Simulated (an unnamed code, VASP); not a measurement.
## Si: VASP beside the unnamed code

One calculation is typed for both programs; each brings its own data sets and cutoff. How far apart do they land?

Calculated with the unnamed code; plane waves, with VASP 6.6.1 beside it; single point at PBE and dielectric response at PBE.

### 1. Set-up

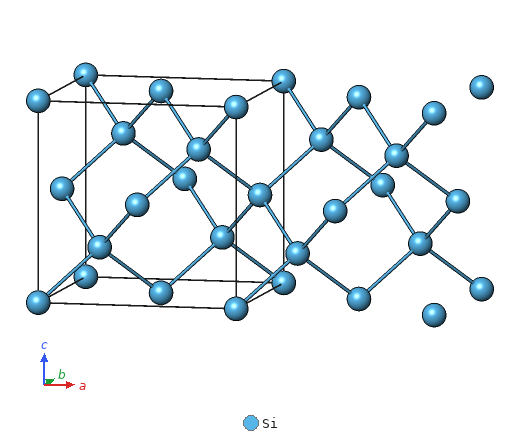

The starting structure, seen slightly off an axis (silicon blue). 2×1×1 cells are drawn. This picture shows the conventional cell, with its axes. Bonds to atoms that aren't drawn are left out. Some periodic images of atoms are drawn too.

### 2. VASP: single point, PBE

A single point gives forces, pressure and levels at one fixed geometry, so differences don't come from the geometry; what else differs is listed under the comparison.

Lines of VASP's logs that name or quote its potential files are left out.

The input, INCAR:

```
SYSTEM = Si
PREC = Accurate
ENCUT = 400
EDIFF = 1E-07
NELM = 100
ISMEAR = 0
SIGMA = 0.01
LREAL = .FALSE.
ALGO = Normal
GGA = PE
NBANDS = 10
LORBIT = 11
LWAVE = .FALSE.
LCHARG = .FALSE.
KPAR = 2
```

The input, POSCAR:

```
Si
1.0
    0.0000000000      2.7218511865      2.7218511865
    2.7218511865      0.0000000000      2.7218511865
    2.7218511865      2.7218511865      0.0000000000
Si
2
Direct
    0.5000000000      0.5000000000      0.5000000000
    0.7500000000      0.7500000000      0.7500000000
```

The input, KPOINTS:

```
Automatic mesh
0
Gamma
10 10 10
0 0 0
```

The projector-augmented-wave data sets are Si (PBE family, release 64).

Launch:

```sh
> mpirun -np 2 vasp_std
```

Numbers of over 12 decimals in the logs are rounded to 6 here.

The program printed:

```text
[banner, memory and clock lines left out]
running    2 mpi-ranks, on    1 nodes
 distrk:  each k-point on    1 cores,    2 groups
 distr:  one band on    1 cores,    1 groups

 POSCAR found type information on POSCAR Si
 POSCAR found :  1 types and       2 ions
 LDA part: xc-table for (Slater+PW92), standard interpolation
 POSCAR, INCAR and KPOINTS ok, starting setup
 FFT: planning ... GRIDC
 FFT: planning ... GRID_SOFT
 FFT: planning ... GRID
 WAVECAR not read
 entering main loop
       N       E                     dE             d eps       ncg     rms          rms(c)
DAV:   1     0.497796141746E+01    0.49780E+01   -0.28385E+03   940   0.520E+02
DAV:   2    -0.106373286827E+02   -0.15615E+02   -0.15013E+02  1376   0.795E+01
DAV:   3    -0.110201230600E+02   -0.38279E+00   -0.38215E+00  1148   0.115E+01
DAV:   4    -0.110227736860E+02   -0.26506E-02   -0.26502E-02  1192   0.120E+00
DAV:   5    -0.110227973259E+02   -0.23640E-04   -0.23640E-04  1172   0.992E-02    0.483E+00
DAV:   6    -0.109011489615E+02    0.12165E+00   -0.73342E-02  1040   0.118E+00    0.295E+00
DAV:   7    -0.108453988019E+02    0.55750E-01   -0.14011E-01  1068   0.175E+00    0.181E-01
DAV:   8    -0.108465828247E+02   -0.11840E-02   -0.50116E-03  1056   0.416E-01    0.807E-02
DAV:   9    -0.108467767451E+02   -0.19392E-03   -0.18594E-04  1178   0.887E-02    0.575E-02
DAV:  10    -0.108468019943E+02   -0.25249E-04   -0.24529E-05  1084   0.300E-02    0.583E-03
DAV:  11    -0.108468024286E+02   -0.43426E-06   -0.14727E-06  1190   0.692E-03    0.295E-03
DAV:  12    -0.108468026695E+02   -0.24093E-06   -0.45151E-07  1014   0.439E-03    0.929E-04
DAV:  13    -0.108468026789E+02   -0.93762E-08   -0.26743E-09   556   0.374E-04
   1 F= -.10846803E+02 E0= -.10846803E+02  d E =-.118159E-16
```

Hardware: 2 MPI ranks of Intel Xeon 6975P-C (Granite Rapids), shared host.

OUTCAR, selected parts (step 2):

```text
ion  position               nearest neighbor table
   1  0.500  0.500  0.500-   2 2.36   2 2.36   2 2.36   2 2.36
   2  0.750  0.750  0.750-   1 2.36   1 2.36   1 2.36   1 2.36

  LATTYP: Found a face centered cubic cell.
 ALAT       =     5.4437023730

 Subroutine GETGRP returns: Found 48 space group operations
 (whereof 24 operations were pure point group operations)

The static configuration has the point symmetry T_d .
 The point group associated with its full space group is O_h .

 Found     47 irreducible k-points:

   k-points           NKPTS =     47   k-points in BZ     NKDIM =     47   number of bands    NBANDS=     10

   dimension x,y,z NGX =    28 NGY =   28 NGZ =   28
   dimension x,y,z NGXF=    56 NGYF=   56 NGZF=   56

   ENCUT  =  400.0 eV  29.40 Ry    5.42 a.u.   6.28  6.28  6.28*2*pi/ulx,y,z

   NELECT =       8.0000    total number of electrons

 k-points in reciprocal lattice and weights: Automatic mesh
   0.00000000  0.00000000  0.00000000       0.001
   0.10000000  0.00000000  0.00000000       0.008
   0.20000000  0.00000000  0.00000000       0.008
   0.30000000  0.00000000  0.00000000       0.008
   0.40000000  0.00000000  0.00000000       0.008
   0.50000000  0.00000000  0.00000000       0.004
   0.10000000  0.10000000  0.00000000       0.006
   0.20000000  0.10000000  0.00000000       0.024
   0.30000000  0.10000000  0.00000000       0.024
[...]
-0.30000000  0.40000000  0.20000000       0.024
  -0.30000000  0.50000000  0.20000000       0.012

 average (electrostatic) potential at core
       1 -83.3282       2 -83.3282

 E-fermi :   5.8067

 k-point     1 :       0.0000    0.0000    0.0000
  band No.  band energies     occupation
      1      -6.1545      2.00000
      2       5.7538      2.00000
      3       5.7538      2.00000
      4       5.7538      2.00000
      5       8.3167      0.00000
      6       8.3167      0.00000
      7       8.3167      0.00000
      8       9.0448      0.00000
      9      13.4723      0.00000
    ...

 k-point     2 :       0.1000    0.0000    0.0000
  band No.  band energies     occupation
      1      -6.0244      2.00000
      2       4.6107      2.00000
      3       5.5571      2.00000
      4       5.5571      2.00000
      5       8.3132      0.00000
      6       8.6066      0.00000
      7       8.6066      0.00000
      8       9.9820      0.00000
      9      13.1183      0.00000
    ...

 k-point     3 :       0.2000    0.0000    0.0000
  band No.  band energies     occupation
      1      -5.6403      2.00000
      2       2.7563      2.00000
      3       5.1791      2.00000
      4       5.1791      2.00000
      5       7.9534      0.00000
      6       9.1124      0.00000
      7       9.1124      0.00000
      8      11.7491      0.00000
      9      12.8051      0.00000
    ...

  Total        0.3141366      0.3141366      0.3141366     -0.0000000      0.0000000      0.0000000
  in kB       12.4797527     12.4797527     12.4797527     -0.0000000      0.0000000      0.0000000
  external PRESSURE =      12.4797527 kB  Pullay stress =       0.0000000 kB

  energy-cutoff  :      400.00
  volume of cell :       40.33
      direct lattice vectors                 reciprocal lattice vectors
     0.000000000  2.721851186  2.721851186    -0.183698507  0.183698507  0.183698507
     2.721851186  0.000000000  2.721851186     0.183698507 -0.183698507  0.183698507
     2.721851186  2.721851186  0.000000000     0.183698507  0.183698507 -0.183698507

 POSITION                                       TOTAL-FORCE (eV/Angst)
 -----------------------------------------------------------------------------------
      2.72185      2.72185      2.72185         0.000000     -0.000000      0.000000
      4.08278      4.08278      4.08278        -0.000000      0.000000     -0.000000
 -----------------------------------------------------------------------------------
    total drift:                                0.000000      0.000000     -0.000000

  FREE ENERGIE OF THE ION-ELECTRON SYSTEM (eV)
  ---------------------------------------------------
  free  energy   TOTEN  =       -10.8468026789 eV

  energy  without entropy=      -10.8468026789  energy(sigma->0) =      -10.84680268

 total charge
# of ion       s       p       d       tot
------------------------------------------
    1        0.751   0.937   0.000   1.688
    2        0.751   0.937   0.000   1.688
--------------------------------------------------
tot          1.502   1.875   0.000   3.377

[... 3 further parts left out ...]
```

The run ends at a pressure of 1.25 GPa.

### 3. The unnamed code: single point, PBE

The unnamed code runs on its default PAW (the set named soft_2) files.

The same cell, functional, mesh and smearing now go to the unnamed code, which takes its cutoff from its data sets.

The input, input.yaml:

```yaml
crystal:
  lattice:
    - [0.0, 2.7218511865, 2.7218511865]
    - [2.7218511865, 0.0, 2.7218511865]
    - [2.7218511865, 2.7218511865, 0.0]
  atoms:
    - { symbol: Si, position: [0.5, 0.5, 0.5] }
    - { symbol: Si, position: [0.75, 0.75, 0.75] }
hamiltonian:
  xc: pbe
  pseudopotentials: { kind: paw }
kpoints:
  mp_grid: { grid: [10, 10, 10] }
scf:
  occupations: { method: gaussian, width: 0.01 }
  n_extra_bands: 4
output:
  forces: true
  stress: true
  eigenvalues: true
```

Launch:

```sh
> dft run input.yaml --threads 2 --pin off --max-ram 4608MiB --backend cpu --events-out ev --progress --plain --runs-dir out
```

The program printed:

```text
scf.n_extra_bands = 4 over 4 filled bands (N_el = 8.0): the run solves 8 bands
Engine: dft, aarch64-unknown-linux-gnu
Pseudopotentials: kind: paw
Pseudopotential: Si, paw, valence charge 4, recommended cutoff 420 eV (normal), Si.paw
Functional definition: PBE
  parameter kappa = 0.804
  parameter beta = 0.066725
  exchange = pbe_x(kappa = kappa, mu = beta*pi^2/3)
  correlation = pbe_c(beta = beta)
Crystal: 2 atoms, lattice volume = 40.330 Å³
Basis set: ecut = 420 eV, 749 PW (Γ), exchange–correlation on 54×54×54 points (8 copies of the dense FFT grid, shifted against one another)
Bands: 8, of which v1, the nominal top of the filled ones, is band 4 counted from 1 (3 counted from 0)
Symmetry: 48 space group operations
Space group: Fd-3m (ITA 227), of the structure as read, at distance tolerance 3.4e-5 Å
k-points: 47 of 1000
Non-local potential: Si, projectors of the file, l = 0: 2, l = 1: 2, l = 2: 2
PAW form: soft (Blöchl's): semilocal exchange-correlation on the pseudo side does not see the compensation charge
PAW one-centre angular grid: Si, 110 points (default); XC on 64 Gauss nodes
Initial density: superposition of atomic densities (neutral atoms: chi_scale 0, normalization atom), corrected by the library's trained network
Initial wavefunctions: pseudopotential atomic-orbital guess
Functional: x = pbe(κ = 0.804, μ = 0.219515), c = pbe(β = 0.066725)
SCF iter   1: F=—  HF=-1271.616742 eV  |F-HF|=—  |Δ(HF+E_count)|=         —  Δρ=1.21e-3  dr2=3.40e-4  ethr=1.77e-3  ⟨swp⟩=6.2  Hψ=3427  notcnv=0
preconditioner: auto → none  [insulator: Δε(μ)=0.591 eV  Ē_g=9.443 eV  σ=0.010 eV  W_gap=1.00  n_scr=8 (ndim 8)  ℏωp=16.5 eV  f_vac=0.000  D(μ)=0.00/eV (n_scr^D=0)  ε∞_Penn≈4.1]
SCF iter   2: F=—  HF=-1271.617141 eV  |F-HF|=—  |Δ(HF+E_count)|=   3.99e-4  Δρ=4.95e-4  dr2=5.21e-5  ethr=4.25e-6  ⟨swp⟩=2.2  Hψ=1104  notcnv=0
SCF iter   3: F=—  HF=-1271.617188 eV  |F-HF|=—  |Δ(HF+E_count)|=   4.63e-5  Δρ=9.99e-5  dr2=2.51e-6  ethr=6.52e-7  ⟨swp⟩=2.1  Hψ=568  notcnv=0
iter 4 did not close the SCF: its close was put off for the readings that it lacked (scf_convergence_deferred on its scf_iter line)
SCF iter   4: F=-1271.617189 eV  HF=-1271.617189 eV  |F-HF|=1.52e-8  |Δ(HF+E_count)|=   1.64e-6  Δρ=1.83e-5  dr2=9.79e-8  ethr=3.14e-8  ⟨swp⟩=2.0  Hψ=564  notcnv=0
iter 5 did not close the SCF: its close was put off for the readings that it lacked (scf_convergence_deferred on its scf_iter line)
SCF iter   5: F=-1271.617189 eV  HF=-1271.617189 eV  |F-HF|=7.72e-10  |Δ(HF+E_count)|=   2.67e-8  Δρ=2.47e-6  dr2=1.09e-9  ethr=1.22e-9  ⟨swp⟩=2.0  Hψ=564  notcnv=0
SCF iter   6: F=-1271.617189 eV  HF=-1271.617189 eV  |F-HF|=2.73e-12  |Δ(HF+E_count)|=  8.67e-10  Δρ=2.62e-7  dr2=1.69e-11  ethr=1.36e-11  ⟨swp⟩=1.0  Hψ=1139  notcnv=0
SCF 1 converged in 6 iterations: F = -1271.617189 eV  dr2 = 1.69e-11
  greatest PAW one-centre occupation: 0.634 electrons in one spin orbital (limit 2), on the Si atom at site 1 (counted from 0), in its partial waves of l = 0
SCF converged after 6 iterations
Free energy (F): -1271.617189 eV
Harris-Foulkes:  -1271.617189 eV  (|F-HF|=2.73e-12)
Internal energy: -1271.617189 eV  (E = F + TS)
E sigma→0 (E₀):  -1271.617189 eV
Fermi energy:    6.450323 eV
--- Per-component energies (eV) ---
  E_band       = 8.890972
  E_kinetic    = 80.613382
  E_local      = -55.261936  (includes V_loc(G=0)·N_el)
  E_nonlocal   = 51.933514
  E_hartree    = 15.001956
  E_xc         = -110.332704
  E_vxc        = -93.429348  (∫ρ·V_xc dr)
  E_paw        = -1025.585453  (= ΣΔE_a)
  E_vpaw       = -4.968581  (= ΣTr[D̂ρ^β])
  E_aug_tail   = 0.000012  (compensation charges beyond the density's cutoff)
  E_ewald      = -227.985960
  E_smearing   = -0.000000  (= −TS)
  E_closure    = 0.000000  (closes the sum)
  Σ components = -1271.617189   (vs F -1271.617189, Δ=0.00e0)
--- Forces (eV/Å), atoms counted from 1 ---
  atom   1  Si     0.00000000    -0.00000000     0.00000000
  atom   2  Si     0.00000000     0.00000000     0.00000000
  max |Σ_I F_I| component: 5.55e-17 eV/Å
--- Stress (GPa, compression-positive) ---
        1.336115       0.000000      -0.000000
       -0.000000       1.336115       0.000000
       -0.000000      -0.000000       1.336115
  P = ⅓ Tr σ = 1.3361 GPa (13.361 kbar)
--- Band table (eV; the first three rows and the last of 47) ---
  k-point 0: bands = ["-5.7578", "6.1545", "6.1545", "6.1545", "8.7123", "8.7123", "8.7123", "9.4361"]
  k-point 1: bands = ["-5.6277", "5.0098", "5.9574", "5.9574", "8.7083", "9.0024", "9.0024", "10.3753"]
  k-point 2: bands = ["-5.2436", "3.1545", "5.5787", "5.5787", "8.3485", "9.5084", "9.5084", "12.1433"]
  k-point 46: bands = ["-1.4957", "-1.4957", "2.4103", "2.4103", "9.5823", "9.5823", "12.0558", "12.0558"]
```

Wall time 0.66 s (2 threads of Arm Neoverse V1, shared host); peak memory 0.28 GiB; 1.2 s of CPU time.

The run ends at a pressure of 1.34 GPa.

### 4. Differences

Known differences besides the PAW data sets themselves: the cutoff is 420 eV in the unnamed code and 400 eV in VASP; VASP leaves aspherical gradient terms in its spheres out (LASPH is not set), the unnamed code keeps them. Total energies have different zeros and are not compared.

Compared:

| quantity | unnamed code | VASP | difference |
| --- | --- | --- | --- |
| pressure (GPa) | 1.34 | 1.25 | +0.09 |
| gap on the k mesh (eV) | 0.592 | 0.595 | -0.003 |

The unnamed code's pressure holds a Pulay correction of 0.02 GPa; VASP's holds none.

### 5. The unnamed code: dielectric response, PBE

The response to a field tests empty states and converges slowly with the mesh.

input.yaml, the sections that differ from step 3:

```yaml
kpoints:
  mp_grid: { grid: [9, 9, 9] }
scf:
  occupations: { method: fixed }
dielectric:
  method: response
# crystal, hamiltonian: as in step 3
# output: removed
```

The program printed:

```text
[...]
Crystal: 2 atoms, lattice volume = 40.330 Å³
Basis set: ecut = 420 eV, 749 PW (Γ), exchange–correlation on 64×64×64 points (8 copies of the dense FFT grid, shifted against one another)
Bands: 8, of which v1, the nominal top of the filled ones, is band 4 counted from 1 (3 counted from 0)
[... 1 set-up line as in the run before ...]
k-points: 75 of 729 (irreducible under 8 space group operations, time reversal used)
[...]
site 0:
         0.00000   -0.00000    0.00000
        -0.00000   -0.00000   -0.00000
         0.00000    0.00000    0.00000
    site 1:
        -0.00000    0.00000   -0.00000
         0.00000    0.00000    0.00000
        -0.00000   -0.00000   -0.00000
  Z* charge neutrality: 1.820e-4 e pre-enforcement
  solved inside a basis spanned on kpoints, on 10×10×10 k-points, its susceptibility summed on 14×14×14: ε∞ is read to err by 3.8e-2, Z* by 4.1e-3 e (field_mesh: kpoints solves on kpoints)
[key lines of the parts left out:]
SCF converged after 6 iterations
Free energy (F): -1271.616261 eV
Fermi energy:    6.154899 eV
```

Run time: 11 s. Hardware: 2 threads; peak memory 0.42 GiB.

### 6. VASP: dielectric response, PBE

The same cell, functional and mesh now go to VASP, with its own data sets and cutoff.

The input, INCAR:

```
SYSTEM = Si
PREC = Accurate
ENCUT = 400
EDIFF = 1E-08
NELM = 100
ISMEAR = 0
SIGMA = 0.01
LREAL = .FALSE.
ALGO = Normal
GGA = PE
NBANDS = 10
LWAVE = .FALSE.
LCHARG = .FALSE.
KPAR = 2
LEPSILON = .TRUE.
```

POSCAR is that of step 2.

The input, KPOINTS:

```
Automatic mesh
0
Gamma
9 9 9
0 0 0
```

Launch:

```sh
> mpirun -np 2 vasp_std
```

The program printed:

```text
[... set-up lines as in an earlier step ...]
 entering main loop
       N       E                     dE             d eps       ncg     rms          rms(c)
DAV:   1     0.638020125690E+01    0.63802E+01   -0.29852E+03   700   0.536E+02
DAV:   2    -0.105819740055E+02   -0.16962E+02   -0.16270E+02   978   0.792E+01
DAV:   3    -0.110187910448E+02   -0.43682E+00   -0.43578E+00   880   0.120E+01
DAV:   4    -0.110220539473E+02   -0.32629E-02   -0.32626E-02   874   0.131E+00
[...]
DAV:  11    -0.108458776508E+02   -0.58547E-06   -0.15888E-06   926   0.718E-03    0.288E-03
DAV:  12    -0.108458778789E+02   -0.22817E-06   -0.41623E-07   756   0.421E-03    0.755E-04
DAV:  13    -0.108458778866E+02   -0.76122E-08   -0.26820E-09   770   0.359E-04
   1 F= -.10845878E+02 E0= -.10845878E+02  d E =-.259012E-33
 Linear response reoptimize wavefunctions to high precision
DAV:   1    -0.108458778914E+02   -0.48747E-08   -0.55524E-10   780   0.165E-04
DAV:   2    -0.108458778915E+02   -0.34902E-10   -0.69299E-12   418   0.174E-05
 Linear response G [H, r] |phi>, progress :
  Direction:   1
[...]
RMM:  11    -0.151656864585E+01    0.12232E-05   -0.51026E-09  1697   0.468E-05    0.192E-05
RMM:  12    -0.151656883388E+01   -0.18803E-06    0.10593E-09  1066   0.415E-05    0.222E-06
 change of polarisation eV/A/(eV/A) component  2 :     1.416     2.808    -0.220
 dielectric tensor                  component  2 :     6.351    13.601    -0.989
 Linear response to external field, progress :
  Direction:   3
       N       E                     dE             d eps       ncg     rms          rms(c)
RMM:   1    -0.142662151845E+01   -0.14266E+01   -0.69887E+00  3310   0.362E+00
RMM:   2    -0.147151224849E+01   -0.44891E-01   -0.15966E-02  2411   0.704E-01    0.157E+00
RMM:   3    -0.143677689759E+01    0.34735E-01   -0.21490E-02  2397   0.725E-01    0.884E-01
RMM:   4    -0.149261079687E+01   -0.55834E-01   -0.24612E-02  2391   0.803E-01    0.176E-01
[...]
RMM:  10    -0.151656986650E+01   -0.31369E-05    0.65396E-09  2444   0.222E-04    0.957E-05
RMM:  11    -0.151656864375E+01    0.12227E-05   -0.89705E-09  1681   0.468E-05    0.192E-05
RMM:  12    -0.151656883252E+01   -0.18877E-06   -0.43451E-09  1054   0.415E-05    0.222E-06
 change of polarisation eV/A/(eV/A) component  3 :     0.265     0.930     2.808
 dielectric tensor                  component  3 :     1.191     4.172    13.601
 Born effective charges drift removed
```

Hardware: 2 MPI ranks of Intel Xeon 6975P-C (Granite Rapids), shared host.

OUTCAR, selected parts (step 6):

```text
  Total        0.3145967      0.3145967      0.3145967      0.0000000     -0.0000000      0.0000000
  in kB       12.4980302     12.4980302     12.4980302      0.0000000     -0.0000000      0.0000000
  external PRESSURE =      12.4980302 kB  Pullay stress =       0.0000000 kB

 POSITION                                       TOTAL-FORCE (eV/Angst)
 -----------------------------------------------------------------------------------
      2.72185      2.72185      2.72185         0.000000      0.000000      0.000000
      4.08278      4.08278      4.08278        -0.000000     -0.000000     -0.000000
 -----------------------------------------------------------------------------------
    total drift:                                0.000000      0.000000     -0.000000

 MACROSCOPIC STATIC DIELECTRIC TENSOR (including local field effects in DFT)
 ------------------------------------------------------
          13.600739    -0.000000     0.000000
           0.000000    13.600739    -0.000000
           0.000000     0.000000    13.600739
 ------------------------------------------------------

[... 1 part as in an earlier step ...]

[... 1 further part left out ...]
```

### 7. Differences

What differs besides the data sets and the points named for the pairs above, as far as they apply: VASP's response is taken on the typed mesh, the unnamed code refines its own for the field response alone. Total energies have different zeros and are not compared.

Compared:

| quantity | unnamed code | VASP | difference |
| --- | --- | --- | --- |
| ε∞ xx | 12.92 | 13.60 | -4.99 % |
| ε∞ yy | 12.92 | 13.60 | -4.99 % |
| ε∞ zz | 12.92 | 13.60 | -4.99 % |
| Born charge of Si1 (mean of the diagonal) (e) | 0.00 | 0.00 | 0.00 |

### 8. Summary of results

| Property | Result |
| --- | --- |
| difference in gap on the k mesh (single point, PBE) | -0.0028 eV |
| difference in ε∞ xx (dielectric response, PBE) | -5.0 % |

What this shows: The difference in ε∞ xx is -5.0 % (dielectric response, PBE), at about the 5 % picked in this series as the mark of a large difference. How closely two codes agree says nothing of how well the functional describes the real material.

[Lines on the potential files, build, host, timing and source positions are cut from VASP's logs without a mark.]

[Logs are printed without paths, hosts, clocks, repeated set-up lines and the standing remarks that a program may print on its own settings, such as how far it seeks lower states.]

[Hosts, paths, dates, database ids (printed as entryN), source tags and the programs' standing remarks are cut or masked in the printed files.]
